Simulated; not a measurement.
# C2H5ClSi: trial inputs and their diagnosis

Aim: try 3 inputs for C2H5ClSi as typed, read how each ends, and find what has to change.

Computed with an electronic-structure code, Gaussian basis. Level: the settings change from run to run.

## 1. The geometry

The geometry comes from an earlier relaxation with PBE0-D4 in a triple-zeta def2 set; it is a stationary point, not always the lowest conformer.

SMILES `ClC1C[SiH2]1`, 9 atoms, charge 0, spin multiplicity 1.

Atoms are counted from 1 here; the program's logs count them from 0.

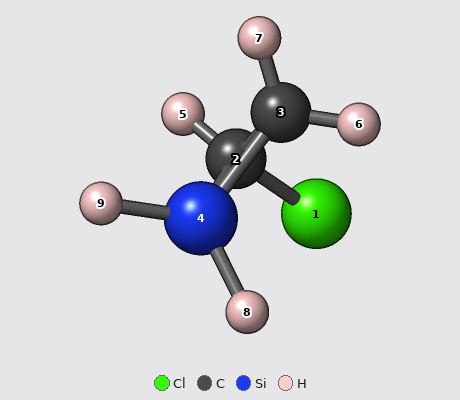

The geometry (chlorine green, carbon dark grey, silicon blue, hydrogen pink); atoms are numbered from 1 in the order of the file.

## 2. Attempt 1

Input file in.yaml:

```yaml
crystal:
  periodic: [true, true, true]
  atoms:
    - {symbol: Cl, position_ang: [-0.610223, -0.416648, -2.254300]}
    - {symbol: C, position_ang: [-0.442613, 0.373488, -0.689860]}
    - {symbol: C, position_ang: [0.930378, 0.305063, -0.014273]}
    - {symbol: Si, position_ang: [-0.417520, -0.575086, 0.903898]}
    - {symbol: H, position_ang: [-0.899637, 1.356646, -0.714453]}
    - {symbol: H, position_ang: [1.659255, -0.322263, -0.518184]}
    - {symbol: H, position_ang: [1.345745, 1.248875, 0.324094]}
    - {symbol: H, position_ang: [-0.452814, -2.048147, 0.838683]}
    - {symbol: H, position_ang: [-1.023871, 0.031775, 2.107296]}
basis:
  gaussian: {orbitals: def2-SVPD, fitting: {mean_field: def2-universal-jkfit}}
magnetization: {spin_polarized: true, initial_magnetization: 2}
hamiltonian: {xc: {name: r2SCAN50}, dispersion: d4}
output: {forces: true}
```

Run with:

```
$ dft run in.yaml --threads 2 --pin off --events-out ev --progress --plain --max-ram 4352MiB
```

What it wrote:

```text
Error: YAML parse error: error: line 2 column 3: crystal: missing field `lattice` (a structure is typed as `lattice` and `atoms`, a molecule's as `atoms` in Å alone, or read from a run's directory, `checkpoint`)
 --> <input>:2:3
  |
1 | crystal:
2 |   periodic: [true, true, true]
  |   ^ crystal: missing field `lattice` (a structure is typed as `lattice` and `atoms`, a molecule's as `atoms` in Å alone, or read from a run's directory, `checkpoint`)
3 |   atoms:
4 |     - {symbol: Cl, position_ang: [-0.610223, -0.416648, -2.254300]}
  |
```

Run time: 0.05 s. Hardware: 2 threads of Intel Xeon 6975P-C, shared host.

Diagnosis: The program refused the input. The molecule is marked periodic without a cell. It also asks for charge 0 and multiplicity 3, another species or state than the molecule above. Fix: set periodic to false, or give a lattice, and set charge and spin to those of the species named.

## 3. Attempt 2

Input file in.yaml:

```yaml
crystal:
  periodic: [false, false, false]
  atoms:
    - {symbol: Cl, position_ang: [-0.610223, -0.416648, -2.254300]}
    - {symbol: C, position_ang: [-0.442613, 0.373488, -0.689860]}
    - {symbol: C, position_ang: [0.930378, 0.305063, -0.014273]}
    - {symbol: Si, position_ang: [-0.417520, -0.575086, 0.903898]}
    - {symbol: H, position_ang: [-0.899637, 1.356646, -0.714453]}
    - {symbol: H, position_ang: [1.659255, -0.322263, -0.518184]}
    - {symbol: H, position_ang: [1.345745, 1.248875, 0.324094]}
    - {symbol: H, position_ang: [-0.452814, -2.048147, 0.838683]}
    - {symbol: H, position_ang: [-1.023871, 0.031775, 2.107296]}
basis:
  gaussian: {orbitals: pcseg-2, fitting: {mean_field: cc-pVTZ-jkfit}}
hamiltonian: {xc: {name: HF}}
correlation: {method: mp2, frozen_orbitals: {Cl: 0}}
```

The command is unchanged.

What it wrote:

```text
Functional definition: HF
  name "HF"
  cite "Fock, Z. Phys. 61, 126 (1930) doi:10.1007/BF01340294"
  parent pbe
  exchange = exact_x
  correlation = 0
Error: "frozen_orbitals" has no count for C
```

It took 0.05 s on 2 threads of Intel Xeon 6975P-C, shared host.

**Diagnosis.** Refused before any calculation. Frozen orbitals are typed for one element alone, and the program wants a count for each. Cure: leave frozen_orbitals out, or give every element a count that its core really has.

## 4. Attempt 3

Input file in.yaml:

```yaml
crystal:
  periodic: [false, false, false]
  atoms:
    - {symbol: Cl, position_ang: [-1.153154, -0.787351, -4.260011]}
    - {symbol: C, position_ang: [-0.836418, 0.705789, -1.303647]}
    - {symbol: C, position_ang: [1.758161, 0.576487, -0.026973]}
    - {symbol: Si, position_ang: [-0.788999, -1.086755, 1.708121]}
    - {symbol: H, position_ang: [-1.700068, 2.563690, -1.350121]}
    - {symbol: H, position_ang: [3.135539, -0.608990, -0.979227]}
    - {symbol: H, position_ang: [2.543091, 2.360032, 0.612449]}
    - {symbol: H, position_ang: [-0.855694, -3.870438, 1.584882]}
    - {symbol: H, position_ang: [-1.934837, 0.060045, 3.982214]}
basis:
  gaussian: {orbitals: def2-mTZVP}
hamiltonian: {xc: {name: r2SCANh}, pseudopotentials: {relativity: none}}
output: {forces: true}
```

Same command.

What it wrote, shortened:

```text
Functional definition: r2SCANh
  name "r2SCANh"
  cite "Bursch, Neugebauer, Ehlert & Grimme, J. Chem. Phys. 156, 134105 (2022) doi:10.1063/5.0086040"
  cite "Furness, Kaplan, Ning, Perdew & Sun, J. Phys. Chem. Lett. 11, 8208 (2020) doi:10.1021/acs.jpclett.0c02405"
  cite "Furness, Kaplan, Ning, Perdew & Sun, J. Phys. Chem. Lett. 11, 9248 (2020) doi:10.1021/acs.jpclett.0c03077"
  parent r2scan
[...]
897 factors; integrals over basis functions are off by at most 2.7e-4 eV
[...]
mean field -22522.52746285 eV, -827.6876179422 hartree, gradient 2.2e-5 eV, S^2 0.000000; 8 other end points of the search recorded, 0 dependent functions left out
[...]
reference -22522.52747995 eV, -827.6876185706 hartree; 24, 24 occupied and 73, 73 virtual orbitals, 897 factors
Total energy: -22522.52747995 eV, -827.6876185706 hartree
Atom 0 at    -1.153154    -0.787351    -4.260011 Å, force     0.101756     0.634635     1.153059 eV/Å
Atom 1 at    -0.836418     0.705789    -1.303647 Å, force    -0.665450     1.894334    -0.321226 eV/Å
Atom 2 at     1.758161     0.576487    -0.026973 Å, force     1.865283     0.779133    -0.758385 eV/Å
Atom 3 at    -0.788999    -1.086755     1.708121 Å, force    -0.557116    -0.627472     0.694574 eV/Å
Atom 4 at    -1.700068     2.563690    -1.350121 Å, force     1.339112    -2.857947     0.006510 eV/Å
Atom 5 at     3.135539    -0.608990    -0.979227 Å, force    -1.916751     1.948706     1.534323 eV/Å
Atom 6 at     2.543091     2.360032     0.612449 Å, force    -0.938660    -2.786180    -1.021082 eV/Å
Atom 7 at    -0.855694    -3.870438     1.584882 Å, force     0.018045     1.874508     0.189097 eV/Å
Atom 8 at    -1.934837     0.060045     3.982214 Å, force     0.753781    -0.859718    -1.476872 eV/Å
Dipole moment:     0.388537     0.289250     1.380051 e Å
```

It took 5.5 s on 2 threads of Intel Xeon 6975P-C, shared host.

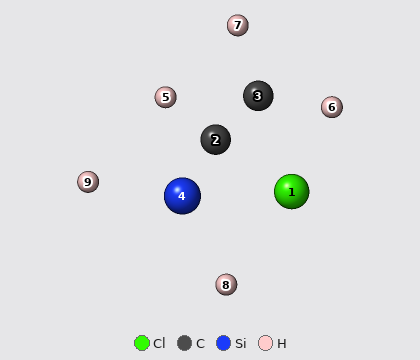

The geometry of this input.

**Diagnosis.** The run converged, but a converged run isn't a right one. The coordinates are in bohr but typed as ångström. The shortest distance is 2.05 Å (C2–H5), against 1.08 Å in the relaxed molecule. Its energy is no property of the relaxed molecule. Fix: take the coordinates from the file in ångström.

## 5. Summary

| attempt | level | ended | cause | time |
| --- | --- | --- | --- | --- |
| 1 | r2SCAN50/def2-SVPD | refused | the molecule is marked periodic without a cell | 0.05 s |
| 2 | MP2/pcseg-2 | refused | frozen orbitals are typed for one element alone, and the program wants a count for each | 0.05 s |
| 3 | r2SCANh/def2-mTZVP | converged | the coordinates are in bohr but typed as ångström | 5.5 s |

2 refused, 1 converged. A refusal costs next to no computing time. The dangerous case is the input that converges on a wrong geometry, charge, spin, basis or grid: often only a look at the input shows it.
